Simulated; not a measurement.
# Quasiparticle gap of SnTe (puckered monolayer (GeS type))

Wanted: the fundamental gap of SnTe (puckered monolayer (GeS type)) with a many-body correction, and what it costs.

Program: the unnamed code. Level of theory: HSE06, then G0W0 on it, plane waves, PAW. Results are calculated unless marked as measured.

**Experimental background.**

- Gap 1.67 eV: quasiparticle gap from dI/dV band edges; scanning tunneling spectroscopy; 1.8 K; monolayer (MBE-grown SnTe perimeter of SnTe/PbTe lateral heterostructure) on graphene on 6H-SiC(0001) (“Vortex‐Oriented Ferroelectric Domains in SnTe/PbTe Monolayer Lateral Heterostructures”, 2021, pmc:11469125).

### Step 1. The structure

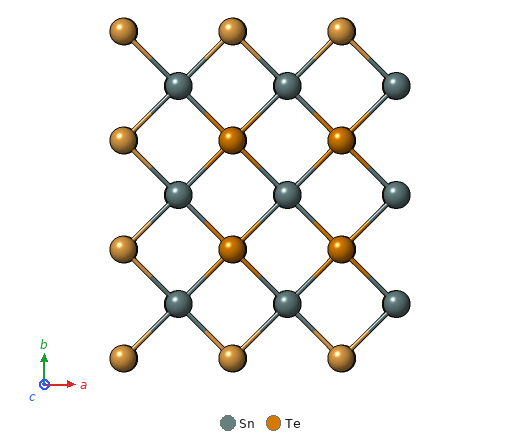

The starting structure, seen from above (tin teal, tellurium orange). 2×2×1 cells are drawn. Some periodic images of atoms are drawn too.

The cell holds 4 atoms: 2 Sn and 2 Te. Cell: a = 4.559 Å, b = 4.562 Å, c = 29.500 Å, α = 90.0°, β = 90.0°, γ = 90.0°. Vacuum lies along c.

The structure was relaxed with PBE. The runs that relaxed it are not among those shown. Spin-orbit coupling is left out unless a step names it. The default PAW set here is soft_2. Its files were made with PBE. The Coulomb interaction is cut off across the vacuum.

### Step 2. HSE06 levels on the mesh and at the corners of the zone

HSE06 mixes in a quarter of exact exchange at short range. Exchange couples all pairs of k points, which makes a full band path dear, so levels are read on the mesh and at chosen points.

This step: DFT, HSE06, plane waves, PAW.

input.yaml

```yaml
crystal:
  lattice:
    - [4.5594486497, 0.0, 0.0]
    - [0.0, 4.5616783254, 0.0]
    - [0.0, 0.0, 29.5]
  atoms:
    - { symbol: Sn, position: [0.0553144511, 0.0, 0.5452180727] }
    - { symbol: Te, position: [0.5446855489, 0.5, 0.5535172982] }
    - { symbol: Sn, position: [0.5553144511, 0.5, 0.4547819273] }
    - { symbol: Te, position: [0.0446855489, 0.0, 0.4464827018] }
  periodic: [true, true, false]
kpoints:
  mp_grid: { grid: [4, 4, 1] }
  band_path:
    path:
      - [0.0, 0.0, 0.0]
      - [0.5, 0.0, 0.0]
      - [0.5, 0.5, 0.0]
      - [0.0, 0.5, 0.0]
      - [0.4, 0.0, 0.0]
    npoints: 1
hamiltonian:
  xc: hse06
scf:
  occupations: { method: fixed }
  n_extra_bands: 5
  convergence: { dr2_threshold: 1.0e-10 }
output:
  eigenvalues: true
```

Run with:

```sh
$ dft run input.yaml --threads 3 --pin off --max-ram 92160MiB --backend cuda --events-out ev --progress --plain --runs-dir out --devices 1 --max-vram 13GiB
```

Numbers of over 12 decimals in the logs are rounded to 6 here.

Output:

```text
scf.n_extra_bands = 5 over 30 filled bands (N_el = 60.0): the run solves 35 bands
GPUs: using 1 of 1 available (devices: 1).
Engine: dft, x86_64-unknown-linux-gnu
Pseudopotentials: kind: paw
Pseudopotential: Sn, paw, valence charge 14, recommended cutoff 420 eV (normal), Sn.paw
Pseudopotential: Te, paw, valence charge 16, recommended cutoff 420 eV (normal), Te.paw
Functional definition: HSE06
  parameter a = 0.25
  parameter omega = 0.11/bohr
  exchange = pbe_x - a*pbe_x_sr(omega) + a*exact_x_sr(omega)
  correlation = pbe_c
davidson cushion auto → on  (no smearing: the cushion is to keep the highest requested band from converging to the state above it; pin scf.eigensolver.cushion to override)
device memory: the entry about to start is reckoned to put 4.4 GiB on a device that reports 67.9 GiB free (of which the cap on the GPU budget leaves the run 13.0 GiB)
GPU FFT provider: cuFFT
GPU libraries: cuBLAS 13.8.2, cuFFT 12.4.0, cuSOLVER 12.3.4
Crystal: 4 atoms, lattice volume = 613.563 Å³
Basis set: ecut = 420 eV, 11979 PW (Γ)
Bands: 35, of which v1, the nominal top of the filled ones, is band 30 counted from 1 (29 counted from 0)
Symmetry: 4 space group operations
Space group: Pmn21 (ITA 31), of the structure as read, at distance tolerance 8.5e-5 Å
k-points: 9 of 16 (time reversal used)
Non-local potential: Sn, projectors of the file, l = 0: 2, l = 1: 2, l = 2: 2, l = 3: 2
Non-local potential: Te, projectors of the file, l = 0: 2, l = 1: 2, l = 2: 2, l = 3: 2
PAW form: soft (Blöchl's): semilocal exchange-correlation on the pseudo side does not see the compensation charge
PAW frozen core: Sn, regenerated for the run's functional, and the local potential with it (the file was generated under x = pbe(κ = 0.804, μ = 0.219515), c = pbe(β = 0.066725))
PAW frozen core: Te, regenerated for the run's functional, and the local potential with it (the file was generated under x = pbe(κ = 0.804, μ = 0.219515), c = pbe(β = 0.066725))
PAW one-centre angular grid: Sn, 590 points (default); XC on 64 Gauss nodes
PAW one-centre angular grid: Te, 590 points (default); XC on 64 Gauss nodes
Initial density: superposition of atomic densities (neutral atoms: chi_scale 0, normalization atom), corrected by the library's trained network
Initial wavefunctions: pseudopotential atomic-orbital guess
GPU buffer pool allocated for 204800 grid points (all kernels)
GPU transforms: local potential and band sums: pruned to the plane-wave sphere, on 32×32×200
Functional: x = pbe(κ = 0.804, μ = 0.219515), c = pbe(β = 0.066725), warm-up for x = pbe(κ = 0.804, μ = 0.219515) + 0.25 (exact − pbe) at short range (hse, ω = 0.207870 Å⁻¹), c = pbe(β = 0.066725); HSE06 as pw.x's `hse` composes it (authors' and Libxc's form: `xc: wpbeh`)
SCF iter   1: F=—  HF=-26009.271136 eV  |F-HF|=—  |Δ(HF+E_count)|=         —  Δρ=8.03e-4  dr2=3.54e-2  ethr=1.77e-3  ⟨swp⟩=9.9  Hψ=1344  notcnv=0
preconditioner: auto → none  [insulator: Δε(μ)=1.460 eV  Ē_g=7.317 eV  n_scr=60 (ndim 8)  ℏωp=6.7 eV  f_vac=0.748]
SCF iter   2: F=—  HF=-26009.269751 eV  |F-HF|=—  |Δ(HF+E_count)|=   1.38e-3  Δρ=8.14e-4  dr2=1.75e-2  ethr=5.89e-5  ⟨swp⟩=6.0  Hψ=1022  notcnv=0  defer=1
iter 3 solved again at ethr=1.45e-6 eV; its pass at ethr=2.92e-5 eV (dr2=8.70e-4 eV) is discarded
SCF iter   3: F=—  HF=-26009.266130 eV  |F-HF|=—  |Δ(HF+E_count)|=   3.62e-3  Δρ=2.38e-4  dr2=8.94e-4  ethr=1.45e-6  ⟨swp⟩=4.0  Hψ=1610  notcnv=0  defer=1
SCF iter   4: F=-26009.266446 eV  HF=-26009.266429 eV  |F-HF|=1.68e-5  |Δ(HF+E_count)|=   2.99e-4  Δρ=8.64e-5  dr2=8.52e-5  ethr=1.45e-6  ⟨swp⟩=4.3  Hψ=813  notcnv=0
SCF 1 stopped early in 4 iterations: F = -26009.266446 eV  dr2 = 8.52e-5
  greatest PAW one-centre occupation: 0.998 electrons in one spin orbital (limit 2), on the Te atom at site 1 (counted from 0), in its partial waves of l = 2
device memory: the entry about to start is reckoned to put 5.5 GiB (of the 5.6 GiB reckoned in all, the device holds 0.1 GiB already) on a device that reports 65.5 GiB free (of which the cap on the GPU budget leaves the run 12.9 GiB)
GPU FFT provider: cuFFT
GPU libraries: cuBLAS 13.8.2, cuFFT 12.4.0, cuSOLVER 12.3.4
Initial density: handed on by an earlier stage of this run
Initial wavefunctions: those handed on with the density
GPU buffer pool allocated for 204800 grid points (all kernels)
GPU transforms: local potential and band sums: pruned to the plane-wave sphere, on 32×32×200
Functional: x = pbe(κ = 0.804, μ = 0.219515) + 0.25 (exact − pbe) at short range (hse, ω = 0.207870 Å⁻¹), c = pbe(β = 0.066725); HSE06 as pw.x's `hse` composes it (authors' and Libxc's form: `xc: wpbeh`)
Exchange kernel: α = 0.2500, screened, ω = 0.2079 Å⁻¹, Wigner–Seitz truncation, v(0) = 1044.2338 eV·Å³, q-mesh 4×4×1, nearest image of the exchange supercell L = 18.24 Å, pair-density grid 24×24×125, without the augmentation charges, whose exchange is taken in its separable form by FFT convolution over the k-point mesh (sized by the pseudopotential files, 32×32×200 at the most), smooth part of the exact exchange by density-matrix convolution in up to 8.55 GiB of GPU memory as planned if the GPU has room (build and FFT work areas not counted)
Frozen-core exchange: fock
SCF iter   1: F=—  HF=-26026.239398 eV  |F-HF|=—  |Δ(HF+E_count)|=         —  Δρ=2.07e-3  dr2=3.11e-2  ethr=1.42e-6  ⟨swp⟩=10.6  Hψ=1708  notcnv=0
preconditioner: auto → none  [insulator: Δε(μ)=1.815 eV  Ē_g=8.315 eV  n_scr=60 (ndim 8)  ℏωp=6.7 eV  f_vac=0.750]
SCF iter   2: F=—  HF=-26026.230355 eV  |F-HF|=—  |Δ(HF+E_count)|=   9.04e-3  Δρ=7.95e-4  dr2=5.07e-3  ethr=1.42e-6  ⟨swp⟩=5.0  Hψ=1372  notcnv=0
SCF iter   3: F=—  HF=-26026.240459 eV  |F-HF|=—  |Δ(HF+E_count)|=   1.01e-2  Δρ=5.54e-4  dr2=1.75e-3  ethr=1.42e-6  ⟨swp⟩=5.0  Hψ=1167  notcnv=0
SCF iter   4: F=—  HF=-26026.240086 eV  |F-HF|=—  |Δ(HF+E_count)|=   3.73e-4  Δρ=2.45e-4  dr2=5.23e-4  ethr=1.42e-6  ⟨swp⟩=3.1  Hψ=736  notcnv=0
SCF iter   5: F=—  HF=-26026.239968 eV  |F-HF|=—  |Δ(HF+E_count)|=   1.18e-4  Δρ=4.73e-5  dr2=9.10e-5  ethr=7.07e-7  ⟨swp⟩=3.3  Hψ=796  notcnv=0
SCF iter   6: F=—  HF=-26026.240363 eV  |F-HF|=—  |Δ(HF+E_count)|=   3.95e-4  Δρ=7.14e-5  dr2=9.64e-5  ethr=1.72e-8  ⟨swp⟩=6.3  Hψ=1211  notcnv=0  defer=2
SCF iter   7: F=-26026.240336 eV  HF=-26026.240337 eV  |F-HF|=5.39e-7  |Δ(HF+E_count)|=   2.63e-5  Δρ=1.12e-5  dr2=6.73e-6  ethr=1.72e-8  ⟨swp⟩=4.4  Hψ=1021  notcnv=0
SCF 2 stopped early in 7 iterations: F = -26026.240336 eV  dr2 = 6.73e-6
hybrid outer 1: dexx = +1.249e-2 eV, tail = 1.96e-4 eV
GPU FFT provider: cuFFT
GPU libraries: cuBLAS 13.8.2, cuFFT 12.4.0, cuSOLVER 12.3.4
GPU buffer pool allocated for 204800 grid points (all kernels)
GPU transforms: local potential and band sums: pruned to the plane-wave sphere, on 32×32×200
Exchange kernel: α = 0.2500, screened, ω = 0.2079 Å⁻¹, Wigner–Seitz truncation, v(0) = 1044.2338 eV·Å³, q-mesh 4×4×1, nearest image of the exchange supercell L = 18.24 Å, pair-density grid 24×24×125, without the augmentation charges, whose exchange is taken in its separable form by FFT convolution over the k-point mesh (sized by the pseudopotential files, 32×32×200 at the most), smooth part of the exact exchange by density-matrix convolution in up to 8.55 GiB of GPU memory as planned if the GPU has room (build and FFT work areas not counted)
Frozen-core exchange: fock
SCF iter   1: F=—  HF=-26026.239869 eV  |F-HF|=—  |Δ(HF+E_count)|=         —  Δρ=1.43e-5  dr2=1.96e-6  ethr=1.64e-6  ⟨swp⟩=3.4  Hψ=709  notcnv=0
preconditioner: auto → none  [insulator: Δε(μ)=1.812 eV  Ē_g=8.303 eV  n_scr=60 (ndim 8)  ℏωp=6.7 eV  f_vac=0.751]
SCF iter   2: F=—  HF=-26026.239874 eV  |F-HF|=—  |Δ(HF+E_count)|=   5.40e-6  Δρ=9.58e-6  dr2=7.36e-7  ethr=2.84e-9  ⟨swp⟩=6.1  Hψ=1249  notcnv=0  defer=1
iter 3 solved again at ethr=9.58e-11 eV; its pass at ethr=1.03e-9 eV (dr2=5.75e-8 eV) is discarded
SCF iter   3: F=—  HF=-26026.239874 eV  |F-HF|=—  |Δ(HF+E_count)|=   1.83e-7  Δρ=3.71e-6  dr2=9.74e-8  ethr=9.58e-11  ⟨swp⟩=4.0  Hψ=1545  notcnv=0
SCF iter   4: F=—  HF=-26026.239874 eV  |F-HF|=—  |Δ(HF+E_count)|=   2.93e-7  Δρ=1.55e-6  dr2=3.33e-8  ethr=9.52e-11  ⟨swp⟩=5.8  Hψ=1155  notcnv=0
SCF iter   5: F=—  HF=-26026.239874 eV  |F-HF|=—  |Δ(HF+E_count)|=   7.93e-9  Δρ=3.15e-7  dr2=1.12e-9  ethr=5.12e-11  ⟨swp⟩=4.1  Hψ=817  notcnv=0
SCF iter   6: F=—  HF=-26026.239874 eV  |F-HF|=—  |Δ(HF+E_count)|=   6.61e-9  Δρ=2.19e-7  dr2=7.62e-10  ethr=1.34e-12 (applied; sched 1.00e-12)  ⟨swp⟩=7.2  Hψ=1222  notcnv=0
SCF iter   7: F=-26026.239874 eV  HF=-26026.239874 eV  |F-HF|=1.89e-10  |Δ(HF+E_count)|=  2.91e-10  Δρ=2.76e-8  dr2=3.65e-11  ethr=1.00e-12  ⟨swp⟩=4.0  Hψ=834  notcnv=0
SCF 3 converged in 7 iterations: F = -26026.239874 eV  dr2 = 3.65e-11
hybrid outer 2: dexx = +1.802e-6 eV, tail = 4.51e-8 eV, Δε = 3.53e-3 eV (about 1.14e-4 eV left of the loop's levels)
device memory: the entry about to start is reckoned to put 1.6 GiB on a device that reports 70.5 GiB free (of which the cap on the GPU budget leaves the run 13.0 GiB)
NSCF: frozen V_eff on 5 k-points
hybrid SCF converged: 2 outer / 14 inner (+4 warm-up), last move |dexx| = 1.80e-6 eV, tail = 4.51e-8 eV
Stability not checked: this state was not tested for a lower state beside it, because the functional holds exact exchange (a hybrid, or Hartree-Fock), whose exchange loop this test does not read (fock_operator; see scf.lower_state_search)
Free energy (F): -26026.239874 eV
Frozen-core exchange: fock
Harris-Foulkes:  -26026.239874 eV  (|F-HF|=1.89e-10)
Internal energy: -26026.239874 eV  (E = F + TS)
E sigma→0 (E₀):  -26026.239874 eV
Fermi energy:    -4.772870 eV
--- Per-component energies (eV) ---
  E_band       = -1629.567430
  E_kinetic    = 727.581858
  E_local      = -92042.649362  (includes V_loc(G=0)·N_el)
  E_nonlocal   = -690.976201
  E_hartree    = 46179.668368
  E_xc         = -801.265922
  E_vxc        = -320.552906  (∫ρ·V_xc dr)
  E_exx        = -162.316046  (= α·E_x^exact, valence–valence)
  E_paw        = -17659.657983  (= ΣΔE_a)
  E_vpaw       = -1337.674774  (= ΣTr[D̂ρ^β])
  E_aug_tail   = -0.000397  (compensation charges beyond the density's cutoff)
  E_ewald      = 38423.219483
  E_core_change = 0.156327  (= ΣΔE_core)
  E_smearing   = -0.000000  (= −TS)
  E_closure    = -0.000000  (closes the sum)
  Σ components = -26026.239874   (vs F -26026.239874, Δ=0.00e0)
--- Band table (eV; the first three rows and the last of 9) ---
  k-point 0: bands = [... 26 lower, -7.7517, -6.5009, -6.4872, -5.6175, -2.5446, -1.0729, -0.4285, -0.1655, ... 1 higher]
  k-point 1: bands = [... 26 lower, -6.9170, -6.1087, -5.7824, -5.1481, -2.6008, -2.1152, -2.0477, -1.0442, ... 1 higher]
  k-point 2: bands = [... 26 lower, -6.0851, -6.0851, -4.7729, -4.7729, -2.9605, -2.9605, -2.9152, -2.9152, ... 1 higher]
  k-point 8: bands = [... 26 lower, -8.1693, -8.1693, -6.5800, -6.5800, -1.0784, -1.0784, -0.4829, -0.4829, ... 1 higher]
  the weakly bound empty levels are not read free of the cell's end (exact_exchange)
```

The job ended after 28 s (1 × NVIDIA H100 80GB HBM3 (shared by 6 runs) with 3 threads of AMD EPYC 7R13 (Zen 3), shared host; peak memory 1.7 GiB).

This step gave:

```
gap                             : 1.030 eV
valence top at                  : k = (0.400, 0.000, 0.000)
conduction bottom at            : k = (0.400, 0.000, 0.000)
least direct gap                : 1.030 eV
cell height                     : 29.5 Å
thickness between outer atoms   : 3.158 Å
ionisation potential (top face) : 4.333 eV
electron affinity (top face)    : 3.304 eV
exact-exchange fraction         : 0.25
```

The gap is direct, at (0.400, 0.000, 0.000).

[end of part 1 of 2]

[Paths, hosts, dates, memory and timing lines, banners, echoed tables and standing remarks are left out of the program output.]

[Logs are printed without paths, hosts, clocks, repeated set-up lines and the standing remarks that a program may print on its own settings, such as how far it seeks lower states.]

[Runs of the session that timed out or met a known fault of the program may be left out.]

[Cells called generated may have been cut or substituted from an entry of the Crystallography Open Database or the Materials Project.]

[Hosts, paths, dates, database ids (printed as entryN), source tags and the programs' standing remarks are cut or masked in the printed files.]
